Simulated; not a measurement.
# Si: biaxial against axial strain, part 2 of 3

This session takes Si and sets out to strain the cell in the xy plane and along z independently.

DFT r2SCAN, scalar-relativistic, plane waves, PAW.

## 9. p = 0.080, q = -0.080

Input file input.yaml:

```yaml
crystal:
  lattice:
    - [-2.5610820889, 2.5610820889, 1.2229241587]
    - [2.5610820889, -2.5610820889, 1.2229241587]
    - [2.5610820889, 2.5610820889, -1.2229241587]
  atoms:
    - { symbol: Si, position: [0.25, 0.75, 0.5] }
    - { symbol: Si, position: [0.5, 0.5, 0.0] }
basis:
  ecutwfc: 500
kpoints:
  mp_grid: { grid: [20, 20, 20] }
hamiltonian:
  xc: r2scan
scf:
  occupations: { method: gaussian, width: 0.15 }
output:
  forces: true
  stress: true
  eigenvalues: true
```

The run is started by

```bash
dft run input.yaml --threads 1 --pin off --max-ram 2560MiB --backend cpu --events-out ev --progress --plain --runs-dir out
```

Log (excerpt; [...] marks lines left out):

```text
[...]
SCF converged after 6 iterations
Free energy (F): -1277.102898 eV
[...]
E sigma→0 (E₀):  -1277.097936 eV
Entropy (-TS):   -0.009925 eV (-4.962 meV/atom)
Fermi energy:    8.976925 eV
[...]
--- Forces (eV/Å), atoms counted from 1 ---
  atom   1  Si    -0.00000000     0.00000000     0.00000000
  atom   2  Si    -0.00000000     0.00000000     0.00000000
[...]
--- Stress (GPa, compression-positive) ---
       -8.942027       0.000000       0.000000
        0.000000      -8.942027      -0.000000
        0.000000       0.000000       7.879623
  P = ⅓ Tr σ = -3.3348 GPa (-33.348 kbar)
--- Band table (eV; the first three rows and the last of 641) ---
  k-point 0: bands = ["-5.0769", "4.6609", "5.6244", "5.6244", "10.7160", "16.3016", "16.3016", "16.5073"]
[...]
```

It took 37 s on 1 thread of Intel Xeon at 2.50GHz (Skylake/Cascade Lake), shared host; peak memory 0.62 GiB.

## 10. p = 0.080, q = 0.000

Input file input.yaml:

```yaml
crystal:
  lattice:
    - [-2.5610820889, 2.5610820889, 1.3292653899]
    - [2.5610820889, -2.5610820889, 1.3292653899]
    - [2.5610820889, 2.5610820889, -1.3292653899]
  atoms:
    - { symbol: Si, position: [0.25, 0.75, 0.5] }
    - { symbol: Si, position: [0.5, 0.5, 0.0] }
basis:
  ecutwfc: 500
kpoints:
  mp_grid: { grid: [20, 20, 20] }
hamiltonian:
  xc: r2scan
scf:
  occupations: { method: gaussian, width: 0.15 }
output:
  forces: true
  stress: true
  eigenvalues: true
  write_density: true
  write_potential: true
  elf: true
  volumetric_format: npy
```

The run is started by

```bash
dft run input.yaml --threads 1 --pin off --max-ram 2560MiB --backend cpu --events-out ev --progress --plain --runs-dir out
```

Log (excerpt; [...] marks lines left out):

```text
Warning: RAYON_NUM_THREADS=1 ignored (pool sized by the plan → 1); use --threads N
[...]
Pseudopotentials: kind: paw
Pseudopotential: Si, paw, valence charge 4, recommended cutoff 500 eV (meta_gga), Si.paw
Functional definition: r2SCAN
[...]
Crystal: 2 atoms, lattice volume = 34.875 Å³
Basis set: ecut = 500 eV, 877 PW (Γ), exchange–correlation on 120×120×120 points (64 copies of the dense FFT grid, shifted against one another)
[...]
--- Forces (eV/Å), atoms counted from 1 ---
  atom   1  Si     0.00000000    -0.00000000     0.00000000
  atom   2  Si    -0.00000000    -0.00000000     0.00000000
[...]
--- Stress (GPa, compression-positive) ---
      -12.542539       0.000000      -0.000000
        0.000000     -12.542539      -0.000000
        0.000000       0.000000      -8.173360
  P = ⅓ Tr σ = -11.0861 GPa (-110.861 kbar)
--- Band table (eV; the first three rows and the last of 641) ---
  k-point 0: bands = ["-5.3238", "4.6272", "5.2968", "5.2968", "10.2784", "15.7331", "15.7331", "15.7432"]
[...]
```

Wall time 67 s (1 thread of Intel Xeon at 2.50GHz (Skylake/Cascade Lake), shared host); peak memory 0.64 GiB.

Axes a, b and c in the maps are those of this run's conventional cell (a, b, c = 5.122, 5.122, 2.659 Å).

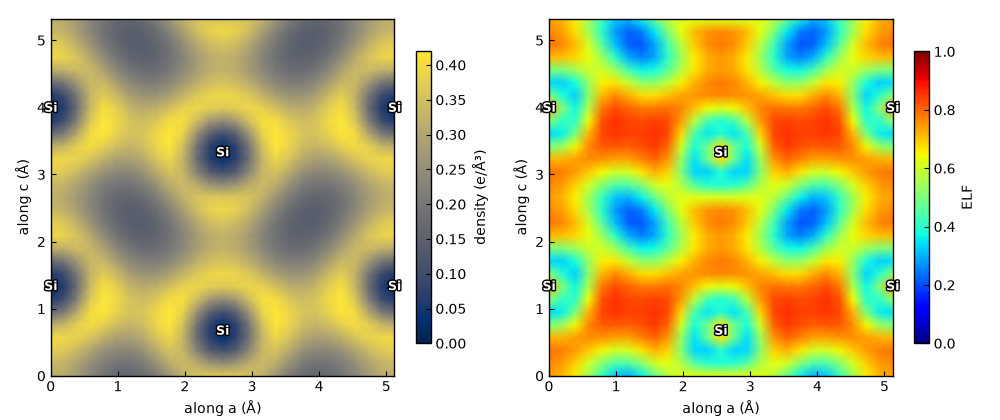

Density (left) and ELF (right) in a lattice plane of the grid's cell (edges 5.12 and 2.66 Å, at 0.000 of the third edge), which holds Si. Only atoms in the plane are labelled. Both are smooth fields of the valence electrons: close to the nuclei they are not physical.

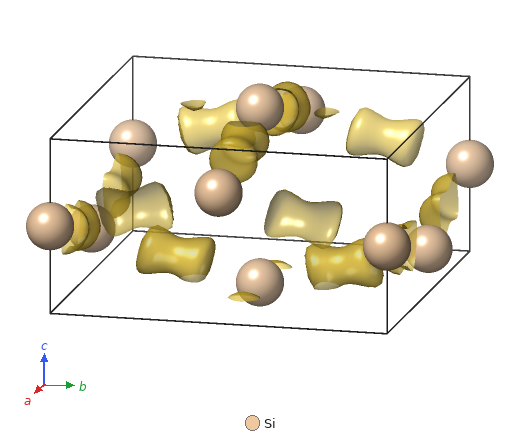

Surface of ELF = 0.80, drawn in one cell.

The highest ELF values outside the cores: 0.86 on the Si–Si line, 1.0 Å from Si.

## 11. At p = 0.080, q = 0.080

Input file input.yaml:

```yaml
crystal:
  lattice:
    - [-2.5610820889, 2.5610820889, 1.4356066211]
    - [2.5610820889, -2.5610820889, 1.4356066211]
    - [2.5610820889, 2.5610820889, -1.4356066211]
  atoms:
    - { symbol: Si, position: [0.25, 0.75, 0.5] }
    - { symbol: Si, position: [0.5, 0.5, 0.0] }
basis:
  ecutwfc: 500
kpoints:
  mp_grid: { grid: [20, 20, 20] }
hamiltonian:
  xc: r2scan
scf:
  occupations: { method: gaussian, width: 0.15 }
output:
  forces: true
  stress: true
  eigenvalues: true
```

The run is started by

```bash
dft run input.yaml --threads 1 --pin off --max-ram 2560MiB --backend cpu --events-out ev --progress --plain --runs-dir out
```

Log (excerpt; [...] marks lines left out):

```text
[...]
SCF converged after 6 iterations
Free energy (F): -1276.891876 eV
[...]
E sigma→0 (E₀):  -1276.887311 eV
Entropy (-TS):   -0.009130 eV (-4.565 meV/atom)
Fermi energy:    7.110309 eV
[...]
--- Forces (eV/Å), atoms counted from 1 ---
  atom   1  Si     0.00000000     0.00000000     0.00000000
  atom   2  Si     0.00000000     0.00000000     0.00000000
[...]
--- Stress (GPa, compression-positive) ---
      -15.120821       0.000000       0.000000
        0.000000     -15.120821       0.000000
        0.000000       0.000000     -12.865669
  P = ⅓ Tr σ = -14.3691 GPa (-143.691 kbar)
--- Band table (eV; the first three rows and the last of 641) ---
  k-point 0: bands = ["-5.5709", "4.5205", "4.9543", "4.9543", "9.8861", "13.9878", "14.7696", "14.9051"]
[...]
```

It took 48 s on 1 thread of Intel Xeon at 2.50GHz (Skylake/Cascade Lake), shared host; peak memory 0.66 GiB.

## 12. Point p = -0.080, q = -0.040

Changes to input.yaml since step 11:

```diff
@@ -2,5 +2,5 @@
   lattice:
-    - [-2.5610820889, 2.5610820889, 1.4356066211]
-    - [2.5610820889, -2.5610820889, 1.4356066211]
-    - [2.5610820889, 2.5610820889, -1.4356066211]
+    - [-2.1816625201, 2.1816625201, 1.2760947743]
+    - [2.1816625201, -2.1816625201, 1.2760947743]
+    - [2.1816625201, 2.1816625201, -1.2760947743]
   atoms:
```

The run is started by

```bash
dft run input.yaml --threads 1 --pin off --max-ram 2560MiB --backend cpu --events-out ev --progress --plain --runs-dir out
```

Log (excerpt; [...] marks lines left out):

```text
[...]
SCF converged after 6 iterations
Free energy (F): -1276.546483 eV
[...]
E sigma→0 (E₀):  -1276.543578 eV
Entropy (-TS):   -0.005811 eV (-2.906 meV/atom)
Fermi energy:    13.003604 eV
[...]
--- Forces (eV/Å), atoms counted from 1 ---
  atom   1  Si     0.00000000     0.00000000     0.00000000
  atom   2  Si     0.00000000     0.00000000    -0.00000000
[...]
--- Stress (GPa, compression-positive) ---
       50.735729       0.000000       0.000000
        0.000000      50.735729       0.000000
        0.000000      -0.000000      29.798938
  P = ⅓ Tr σ = 43.7568 GPa (437.568 kbar)
--- Band table (eV; the first three rows and the last of 641) ---
  k-point 0: bands = ["-3.7856", "10.1856", "10.1856", "12.8748", "13.8678", "21.4340", "23.9984", "24.4649"]
[...]
```

It took 32 s on 1 thread of Intel Xeon at 2.50GHz (Skylake/Cascade Lake), shared host; peak memory 0.53 GiB.

## 13. At p = -0.080, q = 0.040

Changes to input.yaml since step 12:

```diff
@@ -2,5 +2,5 @@
   lattice:
-    - [-2.1816625201, 2.1816625201, 1.2760947743]
-    - [2.1816625201, -2.1816625201, 1.2760947743]
-    - [2.1816625201, 2.1816625201, -1.2760947743]
+    - [-2.1816625201, 2.1816625201, 1.3824360055]
+    - [2.1816625201, -2.1816625201, 1.3824360055]
+    - [2.1816625201, 2.1816625201, -1.3824360055]
   atoms:
```

The run is started by

```bash
dft run input.yaml --threads 1 --pin off --max-ram 2560MiB --backend cpu --events-out ev --progress --plain --runs-dir out
```

Log (excerpt; [...] marks lines left out):

```text
Warning: RAYON_NUM_THREADS=1 ignored (pool sized by the plan → 1); use --threads N
[...]
Pseudopotentials: kind: paw
Pseudopotential: Si, paw, valence charge 4, recommended cutoff 500 eV (meta_gga), Si.paw
Functional definition: r2SCAN
[...]
Crystal: 2 atoms, lattice volume = 26.320 Å³
Basis set: ecut = 500 eV, 653 PW (Γ), exchange–correlation on 100×100×100 points (64 copies of the dense FFT grid, shifted against one another)
[...]
--- Forces (eV/Å), atoms counted from 1 ---
  atom   1  Si     0.00000000     0.00000000     0.00000000
  atom   2  Si     0.00000000    -0.00000000     0.00000000
[...]
--- Stress (GPa, compression-positive) ---
       39.141404       0.000000      -0.000000
        0.000000      39.141404       0.000000
        0.000000      -0.000000      11.390528
  P = ⅓ Tr σ = 29.8911 GPa (298.911 kbar)
--- Band table (eV; the first three rows and the last of 641) ---
  k-point 0: bands = ["-4.1869", "9.6308", "9.6308", "12.6859", "13.4126", "18.8528", "20.2061", "21.9840"]
[...]
```

It took 32 s on 1 thread of Intel Xeon at 2.50GHz (Skylake/Cascade Lake), shared host; peak memory 0.54 GiB.

## 14. Point p = -0.040, q = -0.080

Changes to input.yaml since step 13:

```diff
@@ -2,5 +2,5 @@
   lattice:
-    - [-2.1816625201, 2.1816625201, 1.3824360055]
-    - [2.1816625201, -2.1816625201, 1.3824360055]
-    - [2.1816625201, 2.1816625201, -1.3824360055]
+    - [-2.2765174123, 2.2765174123, 1.2229241587]
+    - [2.2765174123, -2.2765174123, 1.2229241587]
+    - [2.2765174123, 2.2765174123, -1.2229241587]
   atoms:
```

The run is started by

```bash
dft run input.yaml --threads 1 --pin off --max-ram 2560MiB --backend cpu --events-out ev --progress --plain --runs-dir out
```

Log (excerpt; [...] marks lines left out):

```text
Warning: RAYON_NUM_THREADS=1 ignored (pool sized by the plan → 1); use --threads N
[...]
Pseudopotentials: kind: paw
Pseudopotential: Si, paw, valence charge 4, recommended cutoff 500 eV (meta_gga), Si.paw
Functional definition: r2SCAN
[...]
Crystal: 2 atoms, lattice volume = 25.351 Å³
Basis set: ecut = 500 eV, 673 PW (Γ), exchange–correlation on 108×108×108 points (64 copies of the dense FFT grid, shifted against one another)
[...]
--- Forces (eV/Å), atoms counted from 1 ---
  atom   1  Si     0.00000000     0.00000000     0.00000000
  atom   2  Si     0.00000000     0.00000000     0.00000000
[...]
--- Stress (GPa, compression-positive) ---
       29.684340       0.000000       0.000000
        0.000000      29.684340      -0.000000
       -0.000000      -0.000000      31.636732
  P = ⅓ Tr σ = 30.3351 GPa (303.351 kbar)
--- Band table (eV; the first three rows and the last of 641) ---
  k-point 0: bands = ["-3.9954", "8.9772", "8.9772", "10.5596", "13.1477", "20.7636", "23.2079", "23.2079"]
[...]
```

Run time: 33 s. Hardware: 1 thread of Intel Xeon at 2.50GHz (Skylake/Cascade Lake), shared host; peak memory 0.54 GiB.

## 15. p = -0.040, q = 0.000

Changes to input.yaml since step 14:

```diff
@@ -2,5 +2,5 @@
   lattice:
-    - [-2.2765174123, 2.2765174123, 1.2229241587]
-    - [2.2765174123, -2.2765174123, 1.2229241587]
-    - [2.2765174123, 2.2765174123, -1.2229241587]
+    - [-2.2765174123, 2.2765174123, 1.3292653899]
+    - [2.2765174123, -2.2765174123, 1.3292653899]
+    - [2.2765174123, 2.2765174123, -1.3292653899]
   atoms:
```

The run is started by

```bash
dft run input.yaml --threads 1 --pin off --max-ram 2560MiB --backend cpu --events-out ev --progress --plain --runs-dir out
```

Log (excerpt; [...] marks lines left out):

```text
[...]
SCF converged after 6 iterations
Free energy (F): -1277.126865 eV
[...]
E sigma→0 (E₀):  -1277.123728 eV
Entropy (-TS):   -0.006274 eV (-3.137 meV/atom)
Fermi energy:    11.119367 eV
[...]
--- Forces (eV/Å), atoms counted from 1 ---
  atom   1  Si     0.00000000     0.00000000     0.00000000
  atom   2  Si    -0.00000000     0.00000000    -0.00000000
[...]
--- Stress (GPa, compression-positive) ---
       18.949267       0.000000       0.000000
        0.000000      18.949267      -0.000000
        0.000000      -0.000000       9.119320
  P = ⅓ Tr σ = 15.6726 GPa (156.726 kbar)
--- Band table (eV; the first three rows and the last of 641) ---
  k-point 0: bands = ["-4.3716", "8.5028", "8.5028", "10.4203", "12.6753", "19.0018", "20.7936", "21.6614"]
[...]
```

It took 36 s on 1 thread of Intel Xeon at 2.50GHz (Skylake/Cascade Lake), shared host; peak memory 0.56 GiB.

## 16. At p = -0.040, q = 0.080

Input file input.yaml:

```yaml
crystal:
  lattice:
    - [-2.2765174123, 2.2765174123, 1.4356066211]
    - [2.2765174123, -2.2765174123, 1.4356066211]
    - [2.2765174123, 2.2765174123, -1.4356066211]
  atoms:
    - { symbol: Si, position: [0.25, 0.75, 0.5] }
    - { symbol: Si, position: [0.5, 0.5, 0.0] }
basis:
  ecutwfc: 500
kpoints:
  mp_grid: { grid: [20, 20, 20] }
hamiltonian:
  xc: r2scan
scf:
  occupations: { method: gaussian, width: 0.15 }
output:
  forces: true
  stress: true
  eigenvalues: true
  write_density: true
  write_potential: true
  elf: true
  volumetric_format: npy
```

The run is started by

```bash
dft run input.yaml --threads 1 --pin off --max-ram 2560MiB --backend cpu --events-out ev --progress --plain --runs-dir out
```

Log (excerpt; [...] marks lines left out):

```text
[...]
SCF converged after 6 iterations
Free energy (F): -1277.175079 eV
[...]
E sigma→0 (E₀):  -1277.171504 eV
Entropy (-TS):   -0.007151 eV (-3.575 meV/atom)
Fermi energy:    9.987778 eV
[...]
--- Forces (eV/Å), atoms counted from 1 ---
  atom   1  Si     0.00000000    -0.00000000     0.00000000
  atom   2  Si     0.00000000    -0.00000000     0.00000000
[...]
--- Stress (GPa, compression-positive) ---
       11.409868       0.000000       0.000000
        0.000000      11.409868      -0.000000
       -0.000000       0.000000      -0.785442
  P = ⅓ Tr σ = 7.3448 GPa (73.448 kbar)
--- Band table (eV; the first three rows and the last of 641) ---
  k-point 0: bands = ["-4.7200", "8.0100", "8.0100", "10.2343", "12.2431", "16.5189", "17.5155", "19.4444"]
[...]
```

Run time: 52 s. Hardware: 1 thread of Intel Xeon at 2.50GHz (Skylake/Cascade Lake), shared host; peak memory 0.57 GiB.

Axes a, b and c in the maps are those of this run's conventional cell (a, b, c = 4.553, 4.553, 2.871 Å).

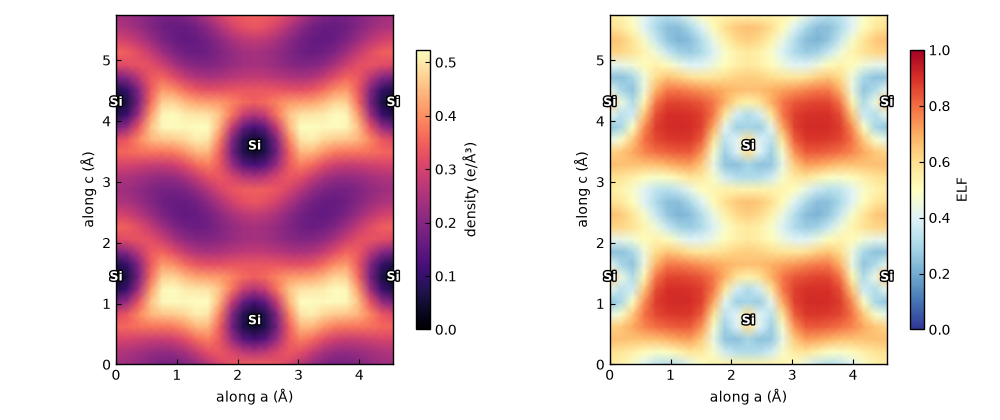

Density (left) and ELF (right) in a lattice plane of the grid's cell (edges 4.55 and 2.87 Å, at 0.000 of the third edge), which holds Si. Only atoms in the plane are labelled. Both are smooth fields of the valence electrons: close to the nuclei they are not physical.

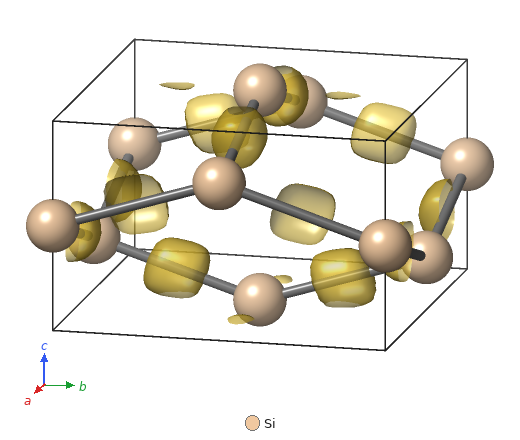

Surface of ELF = 0.85, drawn in one cell.

Maxima of ELF outside the ion cores: 0.91 on the Si–Si line, 1.2 Å from Si.

## 17. At p = 0.000, q = -0.040

Input file input.yaml:

```yaml
crystal:
  lattice:
    - [-2.3713723045, 2.3713723045, 1.2760947743]
    - [2.3713723045, -2.3713723045, 1.2760947743]
    - [2.3713723045, 2.3713723045, -1.2760947743]
  atoms:
    - { symbol: Si, position: [0.25, 0.75, 0.5] }
    - { symbol: Si, position: [0.5, 0.5, 0.0] }
basis:
  ecutwfc: 500
kpoints:
  mp_grid: { grid: [20, 20, 20] }
hamiltonian:
  xc: r2scan
scf:
  occupations: { method: gaussian, width: 0.15 }
output:
  forces: true
  stress: true
  eigenvalues: true
```

The run is started by

```bash
dft run input.yaml --threads 1 --pin off --max-ram 2560MiB --backend cpu --events-out ev --progress --plain --runs-dir out
```

Log (excerpt; [...] marks lines left out):

```text
[...]
SCF converged after 6 iterations
Free energy (F): -1277.241194 eV
[...]
E sigma→0 (E₀):  -1277.237393 eV
Entropy (-TS):   -0.007602 eV (-3.801 meV/atom)
Fermi energy:    10.512685 eV
[...]
--- Forces (eV/Å), atoms counted from 1 ---
  atom   1  Si     0.00000000    -0.00000000     0.00000000
  atom   2  Si     0.00000000     0.00000000     0.00000000
[...]
--- Stress (GPa, compression-positive) ---
        6.565994       0.000000       0.000000
        0.000000       6.565994       0.000000
        0.000000      -0.000000       9.243020
  P = ⅓ Tr σ = 7.4583 GPa (74.583 kbar)
--- Band table (eV; the first three rows and the last of 641) ---
  k-point 0: bands = ["-4.5522", "7.4942", "7.4942", "8.3357", "12.0310", "18.6886", "20.2332", "20.2332"]
[...]
```

It took 42 s on 1 thread of Intel Xeon at 2.50GHz (Skylake/Cascade Lake), shared host; peak memory 0.56 GiB.

(Part 2 of 3 ends here.)
